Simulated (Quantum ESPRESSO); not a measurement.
# Phonons of Li₂O

Li₂O (space group Fm3̄m, No. 225), with a = 4.622 Å. Frequencies computed with PBE in Quantum ESPRESSO by linear response on a 4 × 4 × 4 mesh of wavevectors (a plane-wave cutoff of 1252 eV and 8 × 8 × 8 k-points), at the computed lattice constants. The density of states beside it is slightly smoothed.

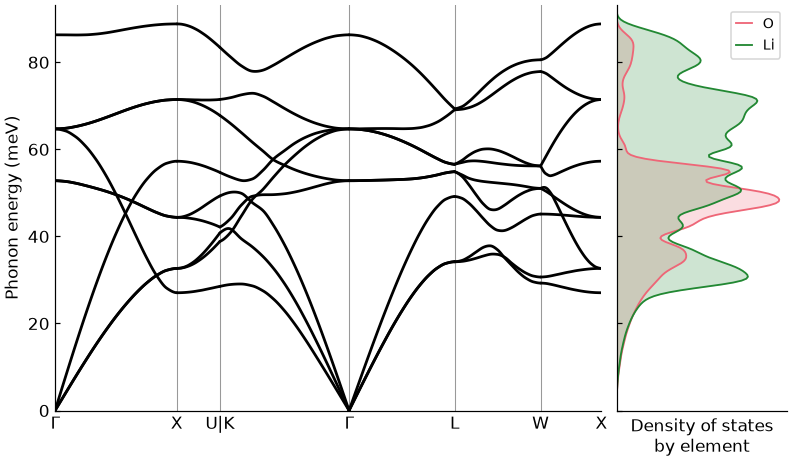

On the lines shown the spectrum ends at 88.8 meV, at X. The slopes of the acoustic branches next to Γ give speeds of sound towards X of 5.2 km/s for the two transverse waves and 10.1 km/s for the longitudinal one. With these modes the heat capacity at 300 K is 71 % of the Dulong–Petit value.

| point | frequencies (meV) |
| --- | --- |
| Γ | 0.0 (3×), 52.8 (2×), 64.7 (3×), 86.3 |
| X | 27.1, 32.6 (2×), 44.4 (2×), 57.3, 71.4 (2×), 88.8 |
| U, K | 28.5, 38.8, 40.8, 42.1, 49.3, 54.7, 67.8, 71.5, 83.4 |
| L | 34.2 (2×), 49.2, 54.9 (2×), 56.6 (2×), 69.1, 69.3 |
| W | 29.3, 30.7, 45.1, 51.0 (2×), 56.2 (2×), 77.9, 80.6 |

Measured cost of this study's runs, whether or not they are used above (PBE, Li2O, 3 atoms, k-mesh 8×8×8, cutoff 92 Ry), on shared hosts:

| program | run | q-mesh | hardware | wall time |
| --- | --- | --- | --- | --- |
| Quantum ESPRESSO's pw.x | SCF | – | 4 MPI ranks of Arm Neoverse V1 | 4.6 s |
| Quantum ESPRESSO's ph.x | phonons by linear response | 4×4×4 | 4 MPI ranks of Arm Neoverse V1 | 30 min |
| Quantum ESPRESSO's matdyn.x | phonon dispersion | 4×4×4 | 1 thread of Arm Neoverse V1 | 0.51 s |

Each time is that of one step. Some steps read the files of earlier runs, which need not all be listed here.

[This study's Quantum ESPRESSO runs used version 7.5.]
